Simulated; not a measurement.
# CdF₂: thermal expansion from first principles

CdF₂, cubic, space group Fm3̄m (No. 225); a = 5.481 Å. Computed with PBE phonons from the program in the quasi-harmonic approximation.

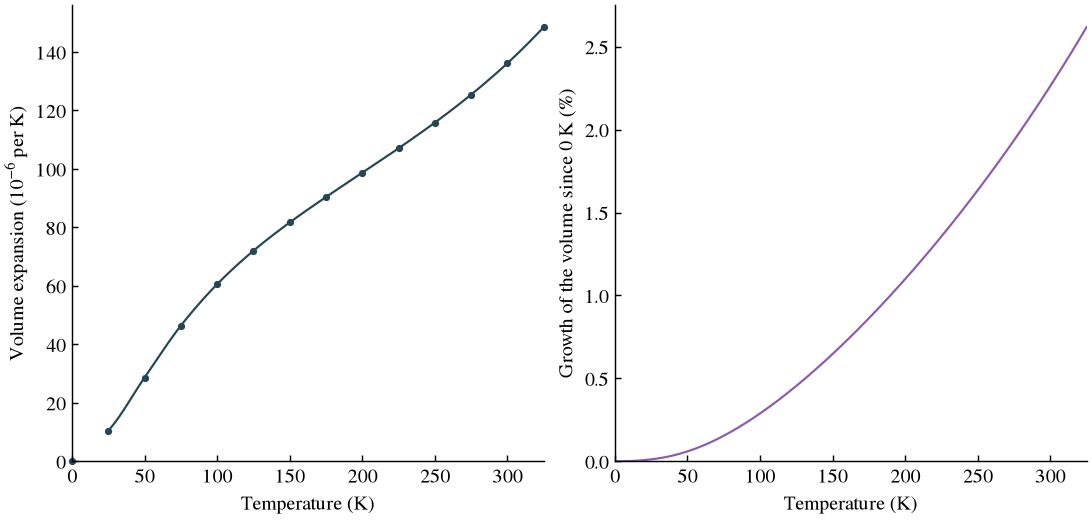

At 300 K the volume grows by 136.2 × 10⁻⁶ per kelvin, which is 45.4 × 10⁻⁶ for a length. From 0 to 325 K the volume grows by 2.62 % in all. These are quasi-harmonic values: phonons at several volumes, no other anharmonic effects.

Cost of the run (DFPT phonons, PBE, CdF2, 3 atoms, k-mesh 8×8×8, cutoff 420 eV, q-mesh 4×4×4): 2.3 min of wall time on 4 threads of Arm Neoverse V1, shared host.
